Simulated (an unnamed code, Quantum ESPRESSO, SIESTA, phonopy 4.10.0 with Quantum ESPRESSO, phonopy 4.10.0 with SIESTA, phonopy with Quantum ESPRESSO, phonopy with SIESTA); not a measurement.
# BAs (F-43m): what a setting does to phonons from forces

Aim: how the phonons of BAs (F-43m) from displaced cells move with one setting.

Main program and level: Quantum ESPRESSO 7.5; DFT PBE, scalar-relativistic, plane waves, JTH PAW pseudopotentials (first level).

### 1. The starting structure

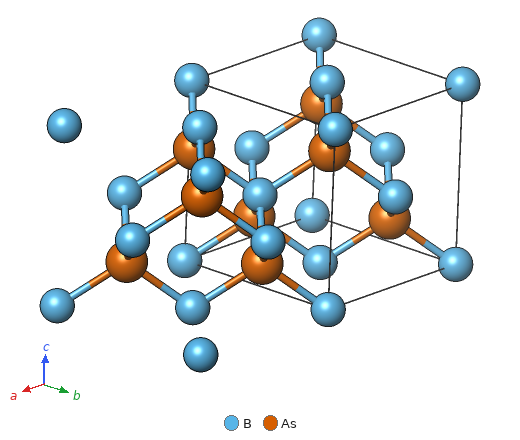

The cell as given, from a free direction (boron blue, arsenic orange). 2×1×1 cells are drawn. This picture shows the conventional cell, with its axes. Bonds to atoms that aren't drawn are left out. Some periodic images of atoms are drawn too.

As a file:

```cif
data_structure
_symmetry_space_group_name_H-M 'F-43m'
_symmetry_Int_Tables_number 216
_cell_length_a 4.7770
_cell_length_b 4.7770
_cell_length_c 4.7770
_cell_angle_alpha 90.000
_cell_angle_beta 90.000
_cell_angle_gamma 90.000
_cell_volume 109.01
loop_
_atom_site_label
_atom_site_type_symbol
_atom_site_symmetry_multiplicity
_atom_site_Wyckoff_symbol
_atom_site_fract_x
_atom_site_fract_y
_atom_site_fract_z
_atom_site_occupancy
B1 B 4 a 0.00000 0.00000 0.00000 1
As1 As 4 d 0.25000 0.25000 0.75000 1
```

### 2. A probe with smearing

A cheap run with smearing and empty bands tells whether the crystal has a gap, which sets the smearing width and the k meshes later on.

This step: DFT PBE, scalar-relativistic, plane waves, PAW; PAW set soft_1 (unnamed code).

Contents of input.yaml:

```yaml
crystal:
  lattice:
    - [0.0, 2.3885, 2.3885]
    - [2.3885, 0.0, 2.3885]
    - [2.3885, 2.3885, 0.0]
  atoms:
    - { symbol: B, position: [0.0, 0.0, 0.0] }
    - { symbol: As, position: [0.25, 0.25, 0.25] }
kpoints:
  mp_grid: { grid: [6, 6, 6] }
hamiltonian:
  xc: pbe
  pseudopotentials: { kind: paw, paw: { folder: soft_1 } }
scf:
  occupations: { method: gaussian, width: 0.1 }
output:
  forces: true
  stress: true
  eigenvalues: true
```

The run is started by

```sh
$ dft run input.yaml --threads 4 --pin off --max-ram 9216MiB --backend cpu --events-out ev --progress --plain --runs-dir out
```

Numbers of over 12 decimals in the logs are rounded to 6 here.

What it wrote:

```text
Engine: dft, aarch64-unknown-linux-gnu
Pseudopotentials: kind: paw
Pseudopotential: B, paw, valence charge 3, recommended cutoff 420 eV (normal), soft_1/B.paw
Pseudopotential: As, paw, valence charge 15, recommended cutoff 420 eV (normal), soft_1/As.paw
Functional definition: PBE
  parameter kappa = 0.804
  parameter beta = 0.066725
  exchange = pbe_x(kappa = kappa, mu = beta*pi^2/3)
  correlation = pbe_c(beta = beta)
Crystal: 2 atoms, lattice volume = 27.252 Å³
Basis set: ecut = 420 eV, 531 PW (Γ), exchange–correlation on 48×48×48 points (8 copies of the dense FFT grid, shifted against one another)
Bands: 13, of which v1, the nominal top of the filled ones, is band 9 counted from 1 (8 counted from 0)
Symmetry: 24 space group operations
Space group: F-43m (ITA 216), of the structure as read, at distance tolerance 3.0e-5 Å
k-points: 16 of 216 (time reversal used)
[...]
E_aug_tail   = -0.000001  (compensation charges beyond the density's cutoff)
  E_ewald      = -1725.774997
  E_smearing   = -0.000000  (= −TS)
  E_closure    = -0.000000  (closes the sum)
  Σ components = -5012.088074   (vs F -5012.088074, Δ=0.00e0)
--- Forces (eV/Å), atoms counted from 1 ---
  atom   1  B      0.00000000    -0.00000000     0.00000000
  atom   2  As     0.00000000    -0.00000000     0.00000000
  max |Σ_I F_I| component: 3.83e-16 eV/Å
--- Stress (GPa, compression-positive) ---
        2.808445      -0.000000      -0.000000
       -0.000000       2.808445       0.000000
       -0.000000       0.000000       2.808445
  P = ⅓ Tr σ = 2.8084 GPa (28.084 kbar)
--- Band table (eV; the first three rows and the last of 16) ---
  k-point 0: bands = [... 5 lower, -4.6965, 10.7063, 10.7063, 10.7063, 13.9833, 13.9833, 13.9833, 15.3756]
  k-point 1: bands = [... 5 lower, -4.2440, 7.7493, 10.0250, 10.0250, 14.0052, 14.8715, 14.8715, 17.3492]
  k-point 2: bands = [... 5 lower, -2.9789, 3.9705, 9.1910, 9.1910, 13.5662, 15.5425, 15.5425, 19.3976]
  k-point 15: bands = [... 5 lower, -0.4006, 2.5112, 5.5583, 5.7554, 14.4902, 14.6992, 19.3726, 19.6057]
[key lines of the parts left out:]
SCF converged after 8 iterations
Free energy (F): -5012.088074 eV
Fermi energy:    11.344028 eV
```

Elapsed: 0.4 s, on 4 threads of Arm Neoverse V1, shared host; peak memory 0.27 GiB; 1.1 s of CPU time.

Worked out from the results:

```yaml
pressure: 2.808 GPa
gap_on_the_k_mesh: 1.281 eV
volume_per_atom: 13.63 Å³
```

A gap of 1.3 eV opens on this mesh, so the crystal is taken as an insulator; the start stands at 2.8 GPa.

### 3. Relaxing the cell, Quantum ESPRESSO PBE

A level has its own equilibrium cell, which is sought here; levels that aren't relaxed below take the first one's cell. Plane waves with JTH PAW potentials: the basis doesn't move with the atoms and converges with the cutoff.

This step: DFT PBE, scalar-relativistic, plane waves, JTH PAW pseudopotentials (Quantum ESPRESSO 7.5).

Contents of relax.py:

```python
import os
import numpy as np
from ase.io import read, write
from ase.calculators.espresso import Espresso, EspressoProfile
from ase.constraints import FixSymmetry
from ase.optimize import BFGS
from ase.filters import FrechetCellFilter

def calculator(label):
    return Espresso(profile=EspressoProfile(command='mpirun -n 4 pw.x -nk 4', pseudo_dir=os.path.abspath('pseudo')), directory=label,
                    pseudopotentials={'B': 'B.upf', 'As': 'As.upf'}, kpts=(8, 8, 8),
                    input_data=dict(ecutwfc=54.0, ecutrho=270.0, occupations='smearing', smearing='gaussian', degauss=0.002, conv_thr=1e-10,
                                    mixing_beta=0.7, electron_maxstep=200, tprnfor=True, tstress=True))

atoms = read('POSCAR')
atoms.set_constraint(FixSymmetry(atoms, symprec=1e-3))
atoms.calc = calculator('relax')
opt = BFGS(FrechetCellFilter(atoms), trajectory='relax.traj')
if not opt.run(fmax=0.002, steps=80):
    raise RuntimeError('relaxation not converged')
print('cell', atoms.cell.cellpar().round(4), 'volume per atom', round(atoms.get_volume() / len(atoms), 4))
```

Contents of POSCAR:

```
B  As
 1.0000000000000000
     0.0000000000000000    2.3885000000000001    2.3885000000000001
     2.3885000000000001    0.0000000000000000    2.3885000000000001
     2.3885000000000001    2.3885000000000001    0.0000000000000000
 B   As 
   1   1
Direct
  0.0000000000000000  0.0000000000000000 -0.0000000000000000
  0.2500000000000000  0.2500000000000000  0.2500000000000000
```

The run is started by

```sh
$ python relax.py
```

What it wrote:

```text
[clock times left out]
Step          Energy          fmax
BFGS:    0    -5010.149608        0.226450
BFGS:    1    -5010.151557        0.169092
BFGS:    2    -5010.154086        0.003686
BFGS:    3    -5010.154090        0.000204
cell [ 3.3998  3.3998  3.3998 60.     60.     60.    ] volume per atom 13.8942
```

Step by step:

| step | energy less that of the first step (eV) | volume (Å³) |
| --- | --- | --- |
| 1 | 0.0000 | 27.25 |
| 2 | -0.0019 | 27.39 |
| 3 | -0.0045 | 27.78 |
| 4 | -0.0045 | 27.79 |

| conventional cell, symmetrised | before | after | change |
| --- | --- | --- | --- |
| a (Å) | 4.777 | 4.808 | +0.7 % |
| b (Å) | 4.777 | 4.808 | +0.7 % |
| c (Å) | 4.777 | 4.808 | +0.7 % |
| volume (Å³/atom) | 13.63 | 13.89 | +2.0 % |

The relaxed structure:

```cif
data_structure
_symmetry_space_group_name_H-M 'P 1'
_symmetry_Int_Tables_number 1
_cell_length_a 3.3999
_cell_length_b 3.3999
_cell_length_c 3.3999
_cell_angle_alpha 60.000
_cell_angle_beta 60.000
_cell_angle_gamma 60.000
_cell_volume 27.79
loop_
_atom_site_label
_atom_site_type_symbol
_atom_site_fract_x
_atom_site_fract_y
_atom_site_fract_z
_atom_site_occupancy
B1 B 0.00000 0.00000 0.00000 1
As2 As 0.25000 0.25000 0.25000 1
```

Numbers from this step:

```yaml
volume_per_atom: 13.89 Å³
```

The cutoff is raised for this step, since the stress converges more slowly than the forces and a low one would shrink the cell.

### 4. Forces on displaced atoms, Quantum ESPRESSO PBE (own cell)

At the zone centre all cells move alike, so single atoms of the unit cell are moved, by 0.02 Å along the few directions that symmetry leaves unlike. A plane-wave run of another program serves as the yardstick of the series.

Contents of forces.py:

```python
import os
import numpy as np
from ase.io import read, write
from ase.calculators.espresso import Espresso, EspressoProfile
from glob import glob

def calculator(label):
    return Espresso(profile=EspressoProfile(command='mpirun -n 4 pw.x -nk 4', pseudo_dir=os.path.abspath('pseudo')), directory=label,
                    pseudopotentials={'B': 'B.upf', 'As': 'As.upf'}, kpts=(8, 8, 8),
                    input_data=dict(ecutwfc=40.0, ecutrho=200.0, occupations='smearing', smearing='gaussian', degauss=0.002, conv_thr=1e-10,
                                    mixing_beta=0.7, electron_maxstep=200, tprnfor=True, tstress=False))

forces = []
for name in sorted(glob('POSCAR-*')):
    atoms = read(name, format='vasp')
    atoms.calc = calculator(name.replace('POSCAR', 'disp'))
    forces.append(atoms.get_forces())
    print(name, 'energy', round(atoms.get_potential_energy(), 6), 'eV  largest force', round(float(abs(forces[-1]).max()), 5), 'eV/A', flush=True)
np.save('forces.npy', np.array(forces))
```

Contents of POSCAR:

```
B  As
 1.0000000000000000
     0.0000000000000000    2.4040569999999999    2.4040569999999999
     2.4040569999999999    0.0000000000000000    2.4040569999999999
     2.4040569999999999    2.4040569999999994    0.0000000000000000
 B   As 
   1   1
Direct
  0.0000000000000000  0.0000000000000000 -0.0000000000000000
  0.2500000000000001  0.2500000000000000  0.2500000000000000
```

Contents of displace.py:

```python
import phonopy
from phonopy.interface.calculator import read_crystal_structure, write_supercells_with_displacements

cell, info = read_crystal_structure('POSCAR', interface_mode='vasp')
ph = phonopy.Phonopy(cell, supercell_matrix=[1, 1, 1], primitive_matrix='P')
ph.generate_displacements(distance=0.02)
write_supercells_with_displacements('vasp', ph.supercell, ph.supercells_with_displacements)
ph.save('phonopy_disp.yaml')
print(len(ph.supercells_with_displacements), 'displaced supercells of', len(ph.supercell), 'atoms')
```

The run is started by

```sh
$ python displace.py
$ python forces.py
```

What it wrote:

```text
POSCAR-001 energy -5010.148958 eV  largest force 0.22559 eV/A
POSCAR-002 energy -5010.148993 eV  largest force 0.22432 eV/A
```

Hardware: 4 MPI ranks.

The largest force component is 0.23 eV/Å. The forces are taken at 40 Ry, well under the cutoff of the relaxation, so they carry a larger basis error.

### 5. From forces to phonons, Quantum ESPRESSO PBE (own cell)

Forces over shifts give the constants, symmetry fills in the rest, and the drift of the forces is removed so that the acoustic modes vanish at Γ.

Contents of phonons.py:

```python
import numpy as np
import phonopy

ph = phonopy.load('phonopy_disp.yaml', produce_fc=False, is_nac=False)
f = np.load('forces.npy')
ph.forces = f - f.mean(axis=1, keepdims=True)
ph.produce_force_constants()
ph.symmetrize_force_constants()
ph.run_qpoints([[0, 0, 0]])
print('THz', np.round(ph.qpoints.frequencies[0], 3))
ph.set_irreps([0, 0, 0], degeneracy_tolerance=0.05)
ph.show_irreps()
```

The run is started by

```sh
$ python phonons.py
```

What it wrote:

```text
THz [-0.    -0.     0.    20.285 20.285 20.285]

-------------------------------
  Irreducible representations
-------------------------------
q-point: [0. 0. 0.]
Point group: -43m
Point group at q-point: -43m

Original rotation matrices:

     1         2         3         4         5         6
 --------  --------  --------  --------  --------  --------
  1  0  0   0  1  0   0  0  1  -1 -1 -1  -1 -1 -1   1  0  0
  0  1  0   0  0  1  -1 -1 -1   1  0  0   0  0  1  -1 -1 -1
  0  0  1  -1 -1 -1   1  0  0   0  1  0   0  1  0   0  0  1

     7         8         9        10        11        12
 --------  --------  --------  --------  --------  --------
  0  1  0   0  0  1  -1 -1 -1   1  0  0   0  1  0   0  0  1
  1  0  0   0  1  0   1  0  0   0  1  0   0  0  1  -1 -1 -1
 -1 -1 -1   1  0  0   0  0  1  -1 -1 -1   1  0  0   0  1  0

    13        14        15        16        17        18
 --------  --------  --------  --------  --------  --------
  1  0  0   0  1  0   0  0  1  -1 -1 -1   0  1  0   0  0  1
 -1 -1 -1   1  0  0   0  1  0   0  0  1  -1 -1 -1   1  0  0
  0  1  0   0  0  1  -1 -1 -1   1  0  0   0  0  1  -1 -1 -1

    19        20        21        22        23        24
 --------  --------  --------  --------  --------  --------
 -1 -1 -1   1  0  0   0  0  1  -1 -1 -1   1  0  0   0  1  0
  0  1  0   0  0  1   1  0  0   0  1  0   0  0  1  -1 -1 -1
  1  0  0   0  1  0   0  1  0   0  0  1  -1 -1 -1   1  0  0

Transformation matrix:

 0.000  0.500  0.500
-0.500 -0.500  0.000
 0.500  0.000  0.500

Rotation matrices after transformation matrix:

     E        S4        C2        S4        C2        sgd
 --------  --------  --------  --------  --------  --------
  1  0  0   0  1  0  -1  0  0   0 -1  0   1  0  0   0  1  0
  0  1  0  -1  0  0   0 -1  0   1  0  0   0 -1  0   1  0  0
  0  0  1   0  0 -1   0  0  1   0  0 -1   0  0 -1   0  0  1

    C2        sgd       C3        sgd       C3        S4
 --------  --------  --------  --------  --------  --------
 -1  0  0   0 -1  0   0  0  1   0  0 -1   0  0  1   0  0 -1
  0  1  0  -1  0  0   1  0  0   0  1  0  -1  0  0   0 -1  0
  0  0 -1   0  0  1   0  1  0  -1  0  0   0 -1  0   1  0  0

    C3        sgd       C3        S4        C3        S4
 --------  --------  --------  --------  --------  --------
  0  0 -1   0  0  1   0  0 -1   0  0  1   0  1  0  -1  0  0
  1  0  0   0  1  0  -1  0  0   0 -1  0   0  0  1   0  0 -1
  0 -1  0   1  0  0   0  1  0  -1  0  0   1  0  0   0  1  0

    C3        sgd       C3        sgd       C3        S4
 --------  --------  --------  --------  --------  --------
  0 -1  0   1  0  0   0 -1  0   1  0  0   0  1  0  -1  0  0
  0  0  1   0  0 -1   0  0 -1   0  0  1   0  0 -1   0  0  1
 -1  0  0   0 -1  0   1  0  0   0  1  0  -1  0  0   0 -1  0

Character table:

  1 (  -0.000): T2
    ( 3,   0.0) ( 1, 180.0) ( 1, 180.0) ( 1, 180.0) ( 1, 180.0) ( 1,   0.0)
    ( 1, 180.0) ( 1,   0.0) ( 0,   0.0) ( 1,   0.0) ( 0,   0.0) ( 1, 180.0)
    ( 0,   0.0) ( 1,   0.0) ( 0,   0.0) ( 1, 180.0) ( 0,   0.0) ( 1, 180.0)
    ( 0,   0.0) ( 1,   0.0) ( 0,   0.0) ( 1,   0.0) ( 0,   0.0) ( 1, 180.0)

  4 (  20.285): T2
    ( 3,   0.0) ( 1, 180.0) ( 1, 180.0) ( 1, 180.0) ( 1, 180.0) ( 1,   0.0)
    ( 1, 180.0) ( 1,   0.0) ( 0,   0.0) ( 1,   0.0) ( 0,   0.0) ( 1, 180.0)
    ( 0,   0.0) ( 1,   0.0) ( 0,   0.0) ( 1, 180.0) ( 0,   0.0) ( 1, 180.0)
    ( 0,   0.0) ( 1,   0.0) ( 0,   0.0) ( 1,   0.0) ( 0,   0.0) ( 1, 180.0)
```

Worked out from the results:

```
highest optical zone-centre mode (no LO-TO term) : 676.6 cm⁻¹
lowest optical zone-centre mode                  : 676.6 cm⁻¹
```

No LO-TO term; unit eigenvectors of the mass-weighted matrix. Modes at Γ, with each element's share of the kinetic energy:

| mode | frequency (cm⁻¹) | symmetry | B % | As % |
| --- | --- | --- | --- | --- |
| 1 | 0.0 | T2 | 13 | 87 |
| 2 | 0.0 | T2 | 13 | 87 |
| 3 | 0.0 | T2 | 13 | 87 |
| 4 | 676.6 | T2 | 87 | 13 |
| 5 | 676.6 | T2 | 87 | 13 |
| 6 | 676.6 | T2 | 87 | 13 |

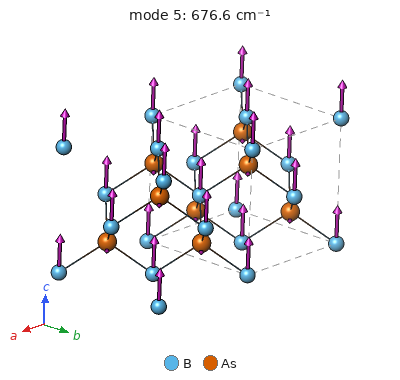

Displacement patterns of mode 5 at Γ; arrows are exaggerated. Bonds to atoms that aren't drawn are left out. 2×1×1 conventional cells are drawn. Some periodic images of atoms are drawn too.

The lowest optical mode at Γ lies at 677 cm⁻¹.

### 6. Forces on displaced atoms, energy shift 0.001 Ry

The energy shift sets how far the orbitals reach: a small one means longer, softer and dearer orbitals. Strictly confined atomic orbitals (DZP) keep the basis small; forces then carry an error of the basis and a ripple from the real-space grid.

This step: DFT PBE, numerical atomic orbitals (DZP), PseudoDojo norm-conserving pseudopotentials converted to PSML (SIESTA 5.4.2).

Contents of forces.py:

```python
import os
import numpy as np
from ase.io import read, write
from ase.units import Rydberg
from ase.calculators.siesta import Siesta
from ase.calculators.siesta.parameters import Species
from glob import glob

def calculator(label):
    return Siesta(label='siesta', directory=label, command='mpirun -n 4 siesta < PREFIX.fdf > PREFIX.out', xc='PBE', basis_set='DZP',
                  energy_shift=0.001 * Rydberg, mesh_cutoff=800 * Rydberg, spin='non-polarized', pseudo_path=os.path.abspath('pseudo'), symlink_pseudos=True,
                  species=[Species(symbol=e, basis_set='DZP', pseudopotential=e + '.psml') for e in ['B', 'As']],
                  fdf_arguments={'kgrid.MonkhorstPack': ['8 0 0 0.0', '0 8 0 0.0', '0 0 8 0.0'], 'SCF.DM.Tolerance': 1e-6, 'MaxSCFIterations': 200, 'SCF.MustConverge': True,
                                 'ElectronicTemperature': '0.01 eV', 'SCF.Mixer.Weight': 0.2, 'SCF.Mixer.History': 8, 'Diag.ParallelOverK': True,
                                 'Grid.CellSampling': ['0.5 0.5 0.0', '0.5 0.0 0.5', '0.0 0.5 0.5']})

forces = []
for name in sorted(glob('POSCAR-*')):
    atoms = read(name, format='vasp')
    atoms.calc = calculator(name.replace('POSCAR', 'disp'))
    forces.append(atoms.get_forces())
    print(name, 'energy', round(atoms.get_potential_energy(), 6), 'eV  largest force', round(float(abs(forces[-1]).max()), 5), 'eV/A', flush=True)
np.save('forces.npy', np.array(forces))
```

POSCAR is that of step 4.

displace.py is that of step 4.

The run is started by

```sh
$ python displace.py
$ python forces.py
```

What it wrote:

```text
POSCAR-001 energy -2965.655754 eV  largest force 0.23613 eV/A
POSCAR-002 energy -2965.655749 eV  largest force 0.23636 eV/A
```

The largest force component is 0.24 eV/Å.

### 7. From forces to phonons, energy shift 0.001 Ry

phonons.py is that of step 5.

The run is started by

```sh
$ python phonons.py
```

What it wrote:

```text
THz [-0.    -0.     0.    20.785 20.785 20.785]

-------------------------------
  Irreducible representations
-------------------------------
q-point: [0. 0. 0.]
Point group: -43m
Point group at q-point: -43m

Original rotation matrices:

     1         2         3         4         5         6
 --------  --------  --------  --------  --------  --------
  1  0  0   0  1  0   0  0  1  -1 -1 -1  -1 -1 -1   1  0  0
  0  1  0   0  0  1  -1 -1 -1   1  0  0   0  0  1  -1 -1 -1
  0  0  1  -1 -1 -1   1  0  0   0  1  0   0  1  0   0  0  1

     7         8         9        10        11        12
 --------  --------  --------  --------  --------  --------
[...]
13        14        15        16        17        18
 --------  --------  --------  --------  --------  --------
[...]
19        20        21        22        23        24
[...]
Transformation matrix:

 0.000  0.500  0.500
-0.500 -0.500  0.000
 0.500  0.000  0.500

Rotation matrices after transformation matrix:

     E        S4        C2        S4        C2        sgd
[...]
C2        sgd       C3        sgd       C3        S4
[...]
C3        sgd       C3        S4        C3        S4
 --------  --------  --------  --------  --------  --------
[...]
C3        sgd       C3        sgd       C3        S4
 --------  --------  --------  --------  --------  --------
[...]
0  0  1   0  0 -1   0  0 -1   0  0  1   0  0 -1   0  0  1
 -1  0  0   0 -1  0   1  0  0   0  1  0  -1  0  0   0 -1  0

Character table:

  1 (  -0.000): T2
    ( 3,   0.0) ( 1, 180.0) ( 1, 180.0) ( 1, 180.0) ( 1, 180.0) ( 1,   0.0)
    ( 1, 180.0) ( 1,   0.0) ( 0,   0.0) ( 1,   0.0) ( 0,   0.0) ( 1, 180.0)
    ( 0,   0.0) ( 1,   0.0) ( 0,   0.0) ( 1, 180.0) ( 0,   0.0) ( 1, 180.0)
[...]
4 (  20.785): T2
[...]
( 0,   0.0) ( 1,   0.0) ( 0,   0.0) ( 1, 180.0) ( 0,   0.0) ( 1, 180.0)
    ( 0,   0.0) ( 1,   0.0) ( 0,   0.0) ( 1,   0.0) ( 0,   0.0) ( 1, 180.0)
```

The highest optical mode goes from 677 cm⁻¹ in the first run to 693 cm⁻¹ in the same cell.

### 8. Side by side: Quantum ESPRESSO PBE JTH PAW 40 (own cell) and SIESTA PBE DZP, shift 0.001 Ry

Both runs label their modes, so like is set beside like.

Worked out from the results:

- root-mean-square difference: 16.67 cm⁻¹
- largest difference: 16.67 cm⁻¹

Optical modes, paired by symmetry label. Frequencies side by side, by row:

| q (reciprocal lattice) | mode | Quantum ESPRESSO PBE JTH PAW 40 (own cell) (cm⁻¹) | SIESTA PBE DZP, shift 0.001 Ry (cm⁻¹) |
| --- | --- | --- | --- |
| 0 0 0 | 4 | 676.6 | 693.3 |
| 0 0 0 | 5 | 676.6 | 693.3 |
| 0 0 0 | 6 | 676.6 | 693.3 |

The largest difference on the solved modes is 16.7 cm⁻¹, 2.5 % of the first level's highest frequency, on a mode that goes from 677 to 693 cm⁻¹.

### 9. Displaced cells, energy shift 0.005 Ry

Edit forces.py of step 6 so:

```diff
@@ -10,3 +10,3 @@
     return Siesta(label='siesta', directory=label, command='mpirun -n 4 siesta < PREFIX.fdf > PREFIX.out', xc='PBE', basis_set='DZP',
-                  energy_shift=0.001 * Rydberg, mesh_cutoff=800 * Rydberg, spin='non-polarized', pseudo_path=os.path.abspath('pseudo'), symlink_pseudos=True,
+                  energy_shift=0.005 * Rydberg, mesh_cutoff=800 * Rydberg, spin='non-polarized', pseudo_path=os.path.abspath('pseudo'), symlink_pseudos=True,
                   species=[Species(symbol=e, basis_set='DZP', pseudopotential=e + '.psml') for e in ['B', 'As']],
```

POSCAR is that of step 6.

displace.py is that of step 6.

The run is started by

```sh
$ python displace.py
$ python forces.py
```

What it wrote:

```text
POSCAR-001 energy -2965.389238 eV  largest force 0.23307 eV/A
POSCAR-002 energy -2965.389232 eV  largest force 0.23322 eV/A
```

The largest force component is 0.23 eV/Å.

(Continued in part 2 of 2.)

[Host names and launcher messages were left out of these logs when they were recorded.]

[Logs are printed without paths, hosts, clocks, repeated set-up lines and the standing remarks that a program may print on its own settings, such as how far it seeks lower states.]

[Hosts, paths, dates, database ids (printed as entryN), source tags and the programs' standing remarks are cut or masked in the printed files.]
